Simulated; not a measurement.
## Run report: VH2, single-point calculation

System: VH2 (Fm-3m, 3 atoms in the cell).
Method: DFT, PBE, dispersion d3bjatm, plane waves, PAW, no spin polarisation.

The structure derives from an entry of the Crystallography Open Database. Figures and captions count atoms from 1; the log counts them from 0 in places.

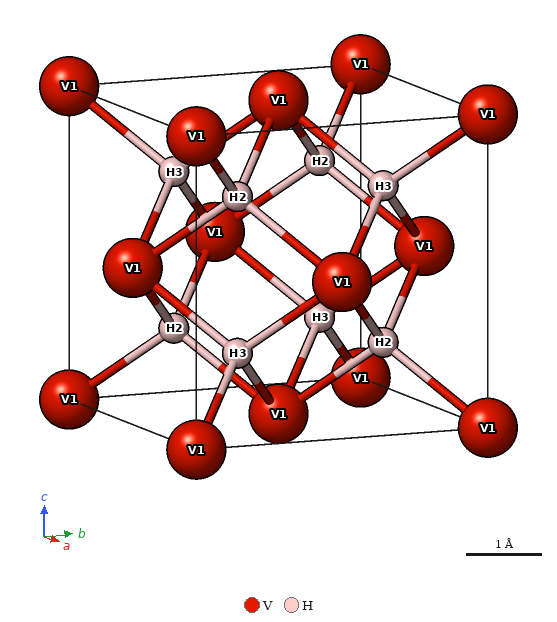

Figure 1. The structure (ball-and-stick view of the cell 4 times as large as that of the calculation, set on its symmetry axes, seen slightly off an axis; atoms are numbered from 1 in the order of the input). An atom can appear more than once, as a periodic image. Near neighbours in the periodic cell (some may lie outside the picture): V has 8 H at 1.85 Å; H has 4 V at 1.85 Å.

The input
```yaml
crystal:
  lattice:
    - [0.0, 2.1355000502, 2.1355000502]
    - [2.1355000502, 0.0, 2.1355000502]
    - [2.1355000502, 2.1355000502, 0.0]
  atoms:
    - { symbol: V, position: [0.0, 0.0, 0.0] }
    - { symbol: H, position: [0.25, 0.25, 0.25] }
    - { symbol: H, position: [0.75, 0.75, 0.75] }
basis:
  ecutwfc: 420
  ecutrho_ratio: 4
kpoints:
  mp_grid: { grid: [14, 14, 14] }
hamiltonian:
  xc: pbe
  dispersion: d3bjatm
scf:
  occupations: { method: gaussian, width: 0.05 }
output:
  forces: true
  stress: true
```

Hardware: 4 threads of Arm Neoverse V2, 24 GiB of memory available, shared host.

Launched with:
```bash
dft run input.yaml --threads 4 --pin off --max-ram 9216MiB --backend cpu --events-out ev --progress --plain --runs-dir out
```

Log
```
Engine: dft, aarch64-unknown-linux-gnu
Pseudopotentials: kind: paw
Pseudopotential: V, paw, valence charge 13, recommended cutoff 420 eV (normal), V.paw
Pseudopotential: H, paw, valence charge 1, recommended cutoff 420 eV (normal), H.paw
Functional definition: PBE
  parameter kappa = 0.804
  parameter beta = 0.06672455060314922
  exchange = pbe_x(kappa = kappa, mu = beta*pi^2/3)
  correlation = pbe_c(beta = beta)
Crystal: 3 atoms, lattice volume = 19.477 Å³
Basis set: ecut = 420 eV, 339 PW (Γ), exchange–correlation on 48×48×48 points (8 copies of the dense FFT grid, shifted against one another)
Bands: 12, of which v1, the nominal top of the filled ones, is band 8 counted from 1 (7 counted from 0)
Symmetry: 48 space group operations
Space group: Fm-3m (ITA 225), of the structure as read, at distance tolerance 2.7e-5 Å
k-points: 104 of 2744
Non-local potential: V, projectors of the file, l = 0: 3, l = 1: 2, l = 2: 3, l = 3: 1
Non-local potential: H, projectors of the file, l = 0: 2, l = 1: 1
PAW form: soft (Blöchl's): semilocal exchange-correlation on the pseudo side does not see the compensation charge
PAW one-centre angular grid: V, 590 points (default); XC on 64 Gauss nodes
PAW one-centre angular grid: H, 110 points (default); XC on 64 Gauss nodes
Initial density: superposition of atomic densities (neutral atoms: chi_scale 0, normalization atom), corrected by the library's trained network
Initial wavefunctions: pseudopotential atomic-orbital guess
Functional: x = pbe(κ = 0.804, μ = 0.2195149727645171), c = pbe(β = 0.06672455060314922)
SCF iter   1: F=—  HF=-2945.501118 eV  |F-HF|=—  |Δ(HF+E_count)|=         —  Δρ=2.64e-3  dr2=6.96e-4  ethr=1.77e-3  ⟨swp⟩=3.9  Hψ=5838  notcnv=0
preconditioner: auto → none  [metal: Δε(μ)=0.026 eV  Ē_g=7.799 eV  σ=0.050 eV  W_gap=0.28  n_scr=8 (ndim 8)  ℏωp=22.3 eV  f_vac=0.000  D(μ)=1.11/eV (n_scr^D=14)  sad-step TF]
SCF iter   2: F=—  HF=-2945.501685 eV  |F-HF|=—  |Δ(HF+E_count)|=   5.67e-4  Δρ=1.65e-3  dr2=3.22e-4  ethr=4.64e-6  ⟨swp⟩=1.0  Hψ=2080  notcnv=0
SCF iter   3: F=—  HF=-2945.501884 eV  |F-HF|=—  |Δ(HF+E_count)|=   1.99e-4  Δρ=1.39e-4  dr2=1.08e-6  ethr=2.15e-6  ⟨swp⟩=2.1  Hψ=1460  notcnv=0
SCF iter   4: F=—  HF=-2945.501888 eV  |F-HF|=—  |Δ(HF+E_count)|=   4.52e-6  Δρ=3.80e-5  dr2=2.34e-7  ethr=7.19e-9  ⟨swp⟩=2.0  Hψ=1997  notcnv=0
iter 5 did not close the SCF: its close was put off for the readings that it lacked (scf_convergence_deferred on its scf_iter line)
SCF iter   5: F=-2945.501888 eV  HF=-2945.501888 eV  |F-HF|=5.79e-10  |Δ(HF+E_count)|=   2.83e-8  Δρ=3.22e-6  dr2=7.08e-10  ethr=1.56e-9  ⟨swp⟩=3.0  Hψ=2005  notcnv=0
SCF iter   6: F=-2945.501888 eV  HF=-2945.501888 eV  |F-HF|=3.64e-12  |Δ(HF+E_count)|=  5.94e-10  Δρ=2.81e-7  dr2=4.93e-12  ethr=4.72e-12  ⟨swp⟩=1.0  Hψ=3171  notcnv=0
SCF 1 converged in 6 iterations: F = -2945.501888 eV  dr2 = 4.93e-12
  greatest PAW one-centre occupation: 1.000 electrons in one spin orbital (limit 2), on the V atom at site 0 (counted from 0), in its partial waves of l = 0
```

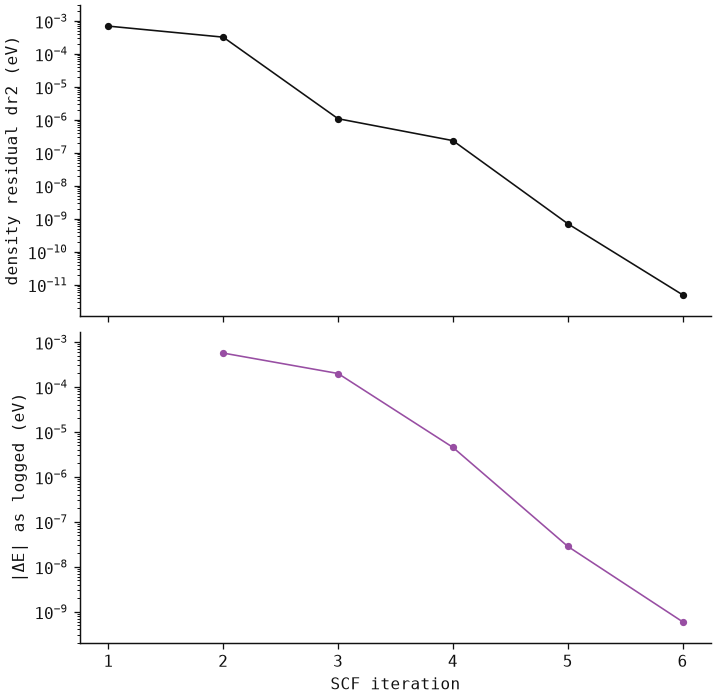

Figure 2. Convergence of the self-consistent field: density residual dr2 and size of the energy change against the SCF iteration. The residual falls at every step.

```
SCF converged after 6 iterations
Free energy (F): -2945.501888 eV
Harris-Foulkes:  -2945.501888 eV  (|F-HF|=3.64e-12)
Internal energy: -2945.500511 eV  (E = F + TS)
E sigma→0 (E₀):  -2945.501200 eV
Entropy (-TS):   -0.001378 eV (-0.459 meV/atom)
Fermi energy:    13.048198 eV
--- Per-component energies (eV) ---
  E_band       = -193.637436
  E_kinetic    = 365.173001
  E_local      = -1089.776801  (includes V_loc(G=0)·N_el)
  E_nonlocal   = -42.738098
  E_hartree    = 481.607826
  E_xc         = -149.256262
  E_vxc        = -189.815221  (∫ρ·V_xc dr)
  E_paw        = -1114.158499  (= ΣΔE_a)
  E_vpaw       = -199.693690  (= ΣTr[D̂ρ^β])
  E_aug_tail   = -0.002311  (compensation charges beyond the density's cutoff)
  E_ewald      = -1395.615142
  E_disp       = -0.734224  (pairwise vdW)
  E_smearing   = -0.001378  (= −TS)
  E_closure    = 0.000000  (closes the sum)
  Σ components = -2945.501888   (vs F -2945.501888, Δ=0.00e0)
--- Forces (eV/Å), atoms counted from 1 ---
  atom   1  V     -0.00000000     0.00000000    -0.00000000
  atom   2  H      0.00000000    -0.00000000    -0.00000000
  atom   3  H      0.00000000    -0.00000000     0.00000000
  max |Σ_I F_I| component: 3.18e-18 eV/Å
--- Stress (GPa, compression-positive) ---
      -12.451678       0.000000       0.000000
        0.000000     -12.451678      -0.000000
        0.000000      -0.000000     -12.451678
  P = ⅓ Tr σ = -12.4517 GPa (-124.517 kbar)
```

Results in brief

```json
{"quantity": "outcome", "value": "converged"}
{"quantity": "space group (tolerance 0.01 Å)", "value": "Fm-3m (225)"}
{"quantity": "electrons treated", "value": "15"}
{"quantity": "free energy", "value": "−2945.5019 eV"}
{"quantity": "Fermi energy", "value": "13.048 eV"}
{"quantity": "pressure", "value": "−12.45 GPa"}
{"quantity": "largest force (length of the vector)", "value": "under 0.001 eV/Å"}
{"quantity": "wall time", "value": "0.77 s (CPU time 2.5 s)"}
{"quantity": "peak memory", "value": "0.29 GiB"}
```

Settings chosen away from the usual ones: hamiltonian.dispersion = "d3bjatm". The run has no spin polarisation, so a magnetic state may lie lower. The cell is under a tension of 12.5 GPa at this level, so it is not at its equilibrium volume.
